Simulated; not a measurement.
# CuPd (Skaergaardite): parallel and opposed starts

A self-consistent run ends on one state, which hangs on the start. Several orders of CuPd (Skaergaardite) are therefore started and their energies compared.

Program: an electronic-structure code. Level of theory: PBE; plane-wave spin-polarised DFT, collinear, PAW, self-consistent single point; PAW set soft_1. Results are calculated unless marked as measured.

The database entry behind the starting cell differs from later determinations by our own check (about 0.35 % long), so it need not match the best structure at ambient conditions.

**1. Set-up**

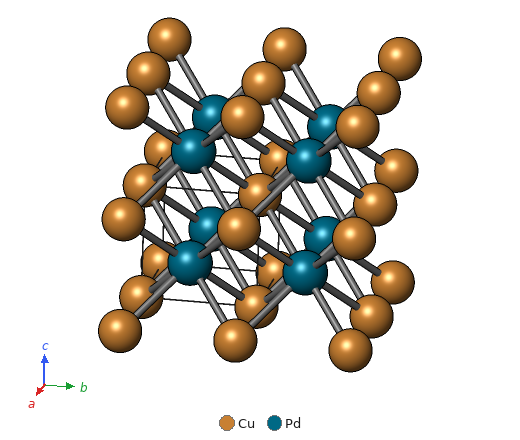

Start, viewed slightly off an axis; copper orange, palladium blue. 2×2×2 cells are drawn. Some periodic images of atoms are drawn too.

**2. Run 1 (ferro ++)**

The density is converged from the given moments; the state reached depends on that start.

All moments start parallel, the simplest order.

Contents of input.yaml:

```yaml
crystal:
  lattice:
    - [2.988, 0.0, 0.0]
    - [0.0, 2.988, 0.0]
    - [0.0, 0.0, 2.988]
  atoms:
    - { symbol: Cu, position: [0.0, 0.0, 0.0], spin: 0.5 }
    - { symbol: Pd, position: [0.5, 0.5, 0.5], spin: 0.6 }
magnetization:
  spin_polarized: true
kpoints:
  mp_grid: { grid: [10, 10, 10] }
hamiltonian:
  xc: pbe
  pseudopotentials: { kind: paw, paw: { folder: soft_1 } }
scf:
  occupations: { method: fermi_dirac, width: 0.05 }
  lower_state_search: "off"
checkpoint:
  write: ground.run
  compress: false
  write_wavefunctions: false
  write_every: 100000
output:
  write_density: true
  write_potential: true
  elf: true
  volumetric_format: npy
```

Started as:

```
$ dft run input.yaml --threads 4 --pin off --max-ram 8192MiB --backend cpu --events-out ev --progress --plain --runs-dir out
```

Numbers of over 12 decimals in the logs are rounded to 6 here.

The log of the run:

```text
Engine: dft, aarch64-unknown-linux-gnu
Pseudopotentials: kind: paw
Pseudopotential: Cu, paw, valence charge 19, recommended cutoff 420 eV (normal), soft_1/Cu.paw
Pseudopotential: Pd, paw, valence charge 18, recommended cutoff 420 eV (normal), soft_1/Pd.paw
Functional definition: PBE
  parameter kappa = 0.804
  parameter beta = 0.066725
  exchange = pbe_x(kappa = kappa, mu = beta*pi^2/3)
  correlation = pbe_c(beta = beta)
Crystal: 2 atoms, lattice volume = 26.677 Å³
Basis set: ecut = 420 eV, 485 PW (Γ)
Bands: 24, of which v1, the nominal top of the filled ones, is band 19 counted from 1 (18 counted from 0)
Symmetry: 48 space group operations
Space group: Pm-3m (ITA 221), of the structure as read, at distance tolerance 3.0e-5 Å
Magnetic group: BNS 221.92 (UNI 1594), of the structure as read, at distance tolerance 3.0e-5 Å
k-points: 56 of 1000
Non-local potential: Cu, projectors of the file, l = 0: 3, l = 1: 2, l = 2: 3, l = 3: 1
Non-local potential: Pd, projectors of the file, l = 0: 2, l = 1: 2, l = 2: 2, l = 3: 1
PAW form: soft (Blöchl's): semilocal exchange-correlation on the pseudo side does not see the compensation charge
PAW one-centre angular grid: Cu, 590 points (default); XC on 64 Gauss nodes
PAW one-centre angular grid: Pd, 590 points (default); XC on 64 Gauss nodes
Initial density: superposition of atomic densities (chi_scale 0.1, normalization cell)
Starting moments: Σ|m| = 1.1 μB on 2 of 2 sites
Initial wavefunctions: pseudopotential atomic-orbital guess
Functional: x = pbe(κ = 0.804, μ = 0.219515), c = pbe(β = 0.066725)
SCF iter   1: F=—  HF=-13600.094322 eV  |F-HF|=—  |Δ(HF+E_count)|=         —  Δρ=1.24e-1 (↑1.24e-1 ↓6.45e-2)  dr2=8.42e0  dr2_m=3.99e-1  M=0.349 μB ∫|m|=0.413 μB  β_m=0.30  ethr=3.10e-3  ⟨swp⟩=4.7  Hψ=9997  notcnv=0
preconditioner: auto → none  [metal: Δε(μ)=0.007 eV  Ē_g=11.300 eV  σ=0.050 eV  W_gap=0.04  n_scr=6 (ndim 8)  ℏωp=32.9 eV  f_vac=0.000  D(μ)=2.29/eV (n_scr^D=26)  sad-step TF]
SCF iter   2: F=—  HF=-13598.749943 eV  |F-HF|=—  |Δ(HF+E_count)|=    1.34e0  Δρ=6.85e-2 (↑6.85e-2 ↓3.14e-2)  dr2=2.20e0  dr2_m=2.20e-1  M=0.311 μB ∫|m|=0.353 μB  β_m=0.30  ethr=3.10e-3  ⟨swp⟩=2.2  Hψ=5226  notcnv=0  defer=101
SCF iter   3: F=—  HF=-13598.329771 eV  |F-HF|=—  |Δ(HF+E_count)|=   4.20e-1  Δρ=3.89e-2 (↑3.89e-2 ↓2.81e-2)  dr2=3.61e-1  dr2_m=1.61e-1  M=0.178 μB ∫|m|=0.235 μB  β_m=0.30  ethr=3.10e-3  ⟨swp⟩=2.2  Hψ=4504  notcnv=0  defer=103
SCF iter   4: F=—  HF=-13598.307012 eV  |F-HF|=—  |Δ(HF+E_count)|=   2.28e-2  Δρ=2.48e-2 (↑2.21e-2 ↓2.48e-2)  dr2=5.09e-2  dr2_m=1.11e-1  M=0.141 μB ∫|m|=0.192 μB  β_m=0.30  ethr=9.77e-4  ⟨swp⟩=2.0  Hψ=3746  notcnv=0  defer=117
SCF iter   5: F=—  HF=-13598.304567 eV  |F-HF|=—  |Δ(HF+E_count)|=   2.45e-3  Δρ=1.99e-2 (↑1.52e-2 ↓1.99e-2)  dr2=1.87e-2  dr2_m=7.08e-2  M=0.111 μB ∫|m|=0.157 μB  β_m=0.30  ethr=1.38e-4  ⟨swp⟩=2.0  Hψ=5279  notcnv=0  defer=118
SCF iter   6: F=—  HF=-13598.311545 eV  |F-HF|=—  |Δ(HF+E_count)|=   6.98e-3  Δρ=1.70e-2 (↑1.07e-2 ↓1.70e-2)  dr2=1.12e-2  dr2_m=4.51e-2  M=0.086 μB ∫|m|=0.127 μB  β_m=0.30  ethr=5.05e-5  ⟨swp⟩=1.2  Hψ=2678  notcnv=0  defer=118
SCF iter   7: F=—  HF=-13598.316793 eV  |F-HF|=—  |Δ(HF+E_count)|=   5.25e-3  Δρ=1.12e-2 (↑1.01e-2 ↓1.12e-2)  dr2=2.17e-4  dr2_m=2.77e-2  M=0.071 μB ∫|m|=0.106 μB  β_m=0.30  ethr=3.04e-5  ⟨swp⟩=1.1  Hψ=2626  notcnv=0  defer=118
Mixer restart at iter 7: flushing history
spin-set hold released at iteration 7 (site moments contracting): the magnetisation degrees of freedom join the quasi-Newton model from the next iteration; the mixer history was flushed
SCF iter   8: F=—  HF=-13598.318883 eV  |F-HF|=—  |Δ(HF+E_count)|=   2.09e-3  Δρ=8.63e-3 (↑8.29e-3 ↓8.63e-3)  dr2=3.86e-5  dr2_m=1.75e-2  M=0.057 μB ∫|m|=0.088 μB  β_m=0.57  ethr=5.87e-7  ⟨swp⟩=2.1  Hψ=3559  notcnv=0  defer=118
SCF iter   9: F=—  HF=-13598.326099 eV  |F-HF|=—  |Δ(HF+E_count)|=   7.22e-3  Δρ=6.86e-3 (↑4.41e-3 ↓6.86e-3)  dr2=2.50e-2  dr2_m=7.25e-4  M=0.012 μB ∫|m|=0.022 μB  β_m=0.40  ethr=1.04e-7  ⟨swp⟩=3.0  Hψ=6217  notcnv=0  defer=118
SCF iter  10: F=—  HF=-13598.322607 eV  |F-HF|=—  |Δ(HF+E_count)|=   3.49e-3  Δρ=8.76e-4 (↑8.76e-4 ↓4.04e-4)  dr2=5.71e-5  dr2_m=8.91e-5  M=0.004 μB ∫|m|=0.012 μB  β_m=0.70  ethr=1.04e-7  ⟨swp⟩=3.0  Hψ=6213  notcnv=0  defer=119
SCF iter  11: F=—  HF=-13598.322689 eV  |F-HF|=—  |Δ(HF+E_count)|=   8.17e-5  Δρ=4.91e-4 (↑4.91e-4 ↓1.68e-4)  dr2=3.61e-5  dr2_m=2.15e-5  M=0.002 μB ∫|m|=0.006 μB  β_m=0.85  ethr=1.04e-7  ⟨swp⟩=2.2  Hψ=3998  notcnv=0  defer=119
SCF iter  12: F=—  HF=-13598.322709 eV  |F-HF|=—  |Δ(HF+E_count)|=   1.95e-5  Δρ=1.16e-4 (↑1.12e-4 ↓1.16e-4)  dr2=1.27e-5  dr2_m=7.94e-8  M=0.000 μB ∫|m|=0.000 μB  β_m=0.61  ethr=9.75e-8  ⟨swp⟩=2.1  Hψ=3814  notcnv=0  defer=119
SCF iter  13: F=—  HF=-13598.322706 eV  |F-HF|=—  |Δ(HF+E_count)|=   3.21e-6  Δρ=2.91e-5 (↑2.21e-5 ↓2.91e-5)  dr2=2.21e-7  dr2_m=6.98e-8  M=-0.000 μB ∫|m|=0.000 μB  β_m=0.72  ethr=3.44e-8  ⟨swp⟩=2.0  Hψ=3664  notcnv=0  defer=119
iter 14 did not close the SCF: its close was put off for a magnetic moment that had not settled (scf_convergence_deferred on its scf_iter line)
SCF iter  14: F=-13598.322706 eV  HF=-13598.322706 eV  |F-HF|=2.62e-10  |Δ(HF+E_count)|=   2.12e-8  Δρ=3.39e-6 (↑1.85e-6 ↓3.39e-6)  dr2=1.18e-9  dr2_m=1.35e-9  M=-0.000 μB ∫|m|=0.000 μB  β_m=0.86  ethr=2.70e-10  ⟨swp⟩=6.1  Hψ=6979  notcnv=0
SCF iter  15: F=-13598.322706 eV  HF=-13598.322706 eV  |F-HF|=5.46e-12  |Δ(HF+E_count)|=   1.25e-9  Δρ=3.96e-7 (↑3.41e-7 ↓3.96e-7)  dr2=3.12e-11  dr2_m=2.35e-11  M=-0.000 μB ∫|m|=0.000 μB  ethr=3.18e-12  ⟨swp⟩=1.0  Hψ=6843  notcnv=0
WARN: the starting moments were not kept: the SCF closed with an absolute magnetisation of 4.2e-6 μB, where they sum to 1.1 μB in size (2 sites). That is at most 0.1 of that sum. Measured as dr2_m measures the in/out step, that magnetisation stands 1.1e-11 eV from none, at or under the dr2_threshold of 1.0e-7 eV: it is no larger than a step whose dr2_m would equal this threshold. The system may hold no moment; this S [...]
SCF 1 converged in 15 iterations: F = -13598.322706 eV  dr2 = 3.12e-11
  greatest PAW one-centre occupation: 1.000 electrons in one spin orbital (limit 2), on the Cu atom at site 0 (counted from 0), in its partial waves of l = 0
SCF converged after 15 iterations
Magnetization: -0.0000 μB (18.5000 up, 18.5000 down)
Absolute magnetization: 0.0000 μB (∫|ρ↑−ρ↓|, with the PAW one-centre terms)
Spin contamination: 0.0000 ħ² per cell (⟨S²⟩ above its minimum at these occupations)
Per-site moments (μB) at R_I (Å): [(-1.7131812201561944e-6, 1.067420), (-1.69918460081266e-6, 1.067420)]
Free energy (F): -13598.322706 eV
Harris-Foulkes:  -13598.322706 eV  (|F-HF|=5.46e-12)
Internal energy: -13598.312673 eV  (E = F + TS)
E sigma→0 (E₀):  -13598.317689 eV
Entropy (-TS):   -0.010032 eV (-5.016 meV/atom)
Fermi energy:    17.715504 eV
--- Per-component energies (eV) ---
  E_band       = -496.333191
  E_kinetic    = 711.006288
  E_local      = -6430.121555  (includes V_loc(G=0)·N_el)
  E_nonlocal   = 1263.418898
  E_hartree    = 2697.606601
  E_xc         = -207.517882
  E_vxc        = -264.284389  (∫ρ·V_xc dr)
  E_paw        = -5627.858929  (= ΣΔE_a)
  E_vpaw       = -1171.567260  (= ΣTr[D̂ρ^β])
  E_aug_tail   = 0.001190  (compensation charges beyond the density's cutoff)
  E_ewald      = -6004.847285
  E_smearing   = -0.010032  (= −TS)
  E_closure    = -0.000000  (closes the sum)
  Σ components = -13598.322706   (vs F -13598.322706, Δ=0.00e0)
--- Band table (eV; the first three rows and the last of 112) ---
  k-point 0 ↑: bands = [... 15 lower, 16.5953, 17.5651, 17.5651, 17.5651, 26.6398, 26.6398, 26.6398, 33.6643, ... 1 higher]
  k-point 1 ↑: bands = [... 15 lower, 16.6266, 17.3905, 17.3905, 17.5101, 25.5139, 27.0300, 27.0300, 33.5284, ... 1 higher]
  k-point 2 ↑: bands = [... 15 lower, 16.7141, 16.9625, 16.9625, 17.3521, 23.3495, 28.0996, 28.0996, 33.1729, ... 1 higher]
  k-point 55 ↓: bands = [... 15 lower, 16.4742, 17.4868, 17.4868, 24.0543, 25.6403, 25.6403, 25.6403, 26.9837, ... 1 higher]
```

Wall time 1.4 s (4 threads of Arm Neoverse V2, shared host); peak memory 0.31 GiB.

The site moment vanishes on all atoms.

The run ends non-magnetic by the rule used here (no moment over 0.15 μB; the largest is 0.000).

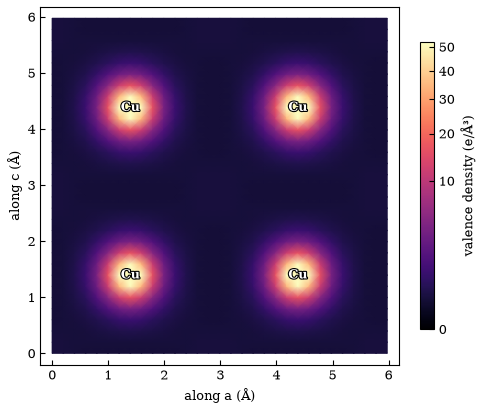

Valence density in the ac plane at fractional y = 0.000, with atoms of Cu within 0.2 Å of it. It is the smooth field of the valence electrons, not physical close to the nuclei. The map starts off the cell's origin, so that atoms lie inside it. The colour scale is stretched toward low values.

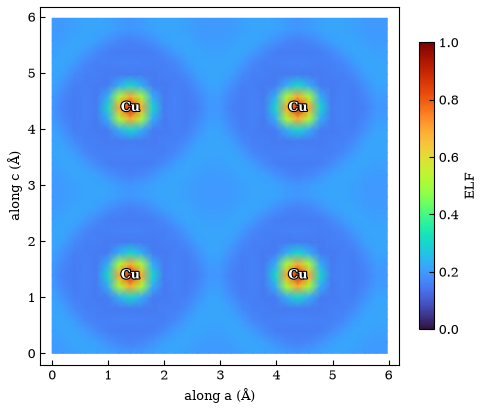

ELF in the ac plane at fractional y = 0.000, with atoms of Cu within 0.2 Å of it. It is the smooth field of the valence electrons, not physical close to the nuclei. The map starts off the cell's origin, so that atoms lie inside it.

**3. Start 2: antiferro q=(0,0,1/2) +−+−**

Wavevectors q are in fractions of the reciprocal vectors of the first cell as typed.

Opposed moments come next; the k mesh has the same density, so that energies compare.

The cell is doubled to 4 atoms to hold this order.

input.yaml, the sections that differ from step 2:

```yaml
crystal:
  lattice:
    - [2.988, 0.0, 0.0]
    - [0.0, 2.988, 0.0]
    - [0.0, 0.0, 5.976]
  atoms:
    - { symbol: Cu, position: [0.0, 0.0, 0.0], spin: 0.5 }
    - { symbol: Cu, position: [0.0, 0.0, 0.5], spin: -0.5 }
    - { symbol: Pd, position: [0.5, 0.5, 0.25], spin: 0.6 }
    - { symbol: Pd, position: [0.5, 0.5, 0.75], spin: -0.6 }
kpoints:
  mp_grid: { grid: [10, 10, 5] }
# magnetization, hamiltonian, scf, checkpoint: as in step 2
# output: removed
```

The log of the run:

```text
[...]
Crystal: 4 atoms, lattice volume = 53.355 Å³
Basis set: ecut = 420 eV, 983 PW (Γ)
Bands: 46, of which v1, the nominal top of the filled ones, is band 37 counted from 1 (36 counted from 0)
Symmetry: 8 space group operations
[...]
k-points: 63 of 500 (time reversal used)
[...]
Starting moments: Σ|m| = 2.2 μB on 4 of 4 sites
Starting magnetic order: antiferromagnet; a translation exchanges its spin sublattices: spin-degenerate at every k-point
[...]
SCF iter   1: F=—  HF=-27200.151120 eV  |F-HF|=—  |Δ(HF+E_count)|=         —  Δρ=1.01e-1 (↑1.01e-1 ↓1.01e-1)  dr2=1.69e1  dr2_m=1.01e0  M=0.000 μB ∫|m|=0.616 μB  β_m=0.30  ethr=3.10e-3  ⟨swp⟩=4.8  Hψ=9300  notcnv=0  defer=18
[...]
spin=Collinear: Kerker preconditioning applied to the charge; magnetization (m = ρ↑ − ρ↓) channel mixes plain (no charge-response kernel on spin).
SCF iter   2: F=—  HF=-27197.472297 eV  |F-HF|=—  |Δ(HF+E_count)|=    2.68e0  Δρ=5.60e-2 (↑5.60e-2 ↓5.60e-2)  dr2=4.25e0  dr2_m=6.11e-1  M=0.000 μB ∫|m|=0.458 μB  β_m=0.30  ethr=3.10e-3  ⟨swp⟩=2.0  Hψ=5046  notcnv=0  defer=157
[...]
SCF iter  16: F=-27196.645411 eV  HF=-27196.645411 eV  |F-HF|=5.46e-11  |Δ(HF+E_count)|=  5.20e-10  Δρ=1.85e-7 (↑1.85e-7 ↓1.85e-7)  dr2=7.76e-11  dr2_m=8.07e-13  M=0.000 μB ∫|m|=0.000 μB  ethr=1.00e-12  ⟨swp⟩=1.0  Hψ=7038  notcnv=0
[...]
SCF 1 converged in 16 iterations: F = -27196.645411 eV  dr2 = 7.76e-11
[...]
SCF converged after 16 iterations
Magnetization: 0.0000 μB (37.0000 up, 37.0000 down)
Absolute magnetization: 0.0000 μB (∫|ρ↑−ρ↓|, with the PAW one-centre terms)
[...]
Per-site moments (μB) at R_I (Å): [(-7.560181802485304e-8, 1.067420), (7.560181802485301e-8, 1.067420), (9.868299242338483e-8, 1.067420), (-9.86829924233848e-8, 1.067420)]
Free energy (F): -27196.645411 eV
[...]
Internal energy: -27196.625346 eV  (E = F + TS)
E sigma→0 (E₀):  -27196.635379 eV
Entropy (-TS):   -0.020065 eV (-5.016 meV/atom)
Fermi energy:    17.715503 eV
[...]
```

It took 4.3 s on 4 threads; peak memory 0.43 GiB; 17 s of CPU time.

The site moment vanishes on all atoms.

The run ends non-magnetic by the rule used here (no moment over 0.15 μB; the largest is 0.000).

**4. Order 3, typed as antiferro q=(1/2,1/2,1/2) +−+−**

A self-consistent run from these starting moments shows which magnetic state they lead to.

This order needs a doubled cell of 4 atoms.

This run holds the same structure in another cell (a 2.988 → 5.976 Å, b 2.988 → 4.226 Å, c 5.976 → 4.226 Å, α 90.0 → 60.0°, β 90.0 → 45.0°, γ 90.0 → 45.0°).

input.yaml, the sections that differ from step 3:

```yaml
crystal:
  lattice:
    - [5.976, 0.0, 0.0]
    - [2.988, 2.988, 0.0]
    - [2.988, 0.0, 2.988]
  atoms:
    - { symbol: Cu, position: [0.0, 0.0, 0.0], spin: 0.5 }
    - { symbol: Cu, position: [0.5, 0.0, 0.0], spin: -0.5 }
    - { symbol: Pd, position: [0.75, 0.5, 0.5], spin: 0.6 }
    - { symbol: Pd, position: [0.25, 0.5, 0.5], spin: -0.6 }
kpoints:
  mp_grid: { grid: [5, 10, 10] }
# magnetization, hamiltonian, scf, checkpoint: as in step 3
```

The log of the run:

```text
[...]
Crystal: 4 atoms, lattice volume = 53.355 Å³
Basis set: ecut = 420 eV, 1037 PW (Γ)
Bands: 46, of which v1, the nominal top of the filled ones, is band 37 counted from 1 (36 counted from 0)
Symmetry: 24 space group operations
[...]
k-points: 28 of 500 (time reversal used)
[...]
Starting moments: Σ|m| = 2.2 μB on 4 of 4 sites
[...]
Per-site moments (μB) at R_I (Å): [(-2.999246440726469e-9, 1.067420), (2.9992464407264915e-9, 1.067420), (-3.121326003984402e-7, 1.067420), (3.1213260039844026e-7, 1.067420)]
Free energy (F): -27196.645421 eV
[...]
Internal energy: -27196.625356 eV  (E = F + TS)
E sigma→0 (E₀):  -27196.635389 eV
Entropy (-TS):   -0.020065 eV (-5.016 meV/atom)
Fermi energy:    17.715501 eV
[...]
[key lines of the parts left out:]
SCF converged after 16 iterations
Magnetization: 0.0000 μB (37.0000 up, 37.0000 down)
```

Elapsed: 2.4 s, on 4 threads; peak memory 0.37 GiB; 8.6 s of CPU time.

The site moment vanishes on all atoms.

The run ends non-magnetic by the rule used here (no moment over 0.15 μB; the largest is 0.000).

**5. Start 4: antiferro q=(0,1/2,1/2) +−+−**

The cell is doubled to 4 atoms to hold this order.

This run holds the same structure in another cell (a 5.976 → 2.988 Å, b 4.226 → 5.976 Å, α 60.0 → 45.0°, β 45.0 → 90.0°, γ 45.0 → 90.0°).

input.yaml, the sections that differ from step 4:

```yaml
crystal:
  lattice:
    - [2.988, 0.0, 0.0]
    - [0.0, 5.976, 0.0]
    - [0.0, 2.988, 2.988]
  atoms:
    - { symbol: Cu, position: [0.0, 0.0, 0.0], spin: 0.5 }
    - { symbol: Cu, position: [0.0, 0.5, 0.0], spin: -0.5 }
    - { symbol: Pd, position: [0.5, 0.0, 0.5], spin: 0.6 }
    - { symbol: Pd, position: [0.5, 0.5, 0.5], spin: -0.6 }
kpoints:
  mp_grid: { grid: [10, 5, 10] }
# magnetization, hamiltonian, scf, checkpoint: as in step 4
```

The log of the run:

```text
[...]
Crystal: 4 atoms, lattice volume = 53.355 Å³
Basis set: ecut = 420 eV, 1021 PW (Γ)
Bands: 46, of which v1, the nominal top of the filled ones, is band 37 counted from 1 (36 counted from 0)
[... 1 set-up line left out ...]
[...]
k-points: 108 of 500
[...]
Starting moments: Σ|m| = 2.2 μB on 4 of 4 sites
[...]
Per-site moments (μB) at R_I (Å): [(1.306752921502392e-7, 1.067420), (-1.306752921502392e-7, 1.067420), (-8.620695233783055e-7, 1.067420), (8.620695233783055e-7, 1.067420)]
Free energy (F): -27196.645416 eV
[...]
Internal energy: -27196.625351 eV  (E = F + TS)
E sigma→0 (E₀):  -27196.635384 eV
Entropy (-TS):   -0.020065 eV (-5.016 meV/atom)
Fermi energy:    17.715502 eV
[...]
[key lines of the parts left out:]
SCF converged after 16 iterations
Magnetization: 0.0000 μB (37.0000 up, 37.0000 down)
```

It took 4.2 s on 4 threads; peak memory 0.57 GiB; 16 s of CPU time.

The run ends non-magnetic by the rule used here (no moment over 0.15 μB; the largest is 0.000).

**6. What came out**

| Quantity | Value |
| --- | --- |
| lowest state found | non-magnetic |
| starts that kept a moment | 0 of 4 |

**Reading.** None of the 4 starts keeps a moment, so these runs find no magnetism at this level; orders in larger cells may still exist. The runs' energies spread over 0.0025 meV an atom.

To bear in mind: Only free energies at a smearing of 0.05 eV are compared; with states at the Fermi level the differences shift at zero width. Only the starts of this study were tried; further patterns, canted and longer-period orders are not in the ranking. The cell is a database entry; whether it is the phase that this substance takes at low temperature was not checked, so the results belong to this structure alone. The program's own search for lower states was off in the run that this rests on.

[Logs and program files are shortened in this print: banners, set-up blocks, solver, clock and traceback lines can be left out without a mark of their own.]

[Logs are printed without paths, hosts, clocks, repeated set-up lines and the standing remarks that a program may print on its own settings, such as how far it seeks lower states.]

[Hosts, paths, dates, database ids (printed as entryN), source tags and the programs' standing remarks are cut or masked in the printed files.]

[Where a cell is said to come from a database of computed structures, the database is the Materials Project.]
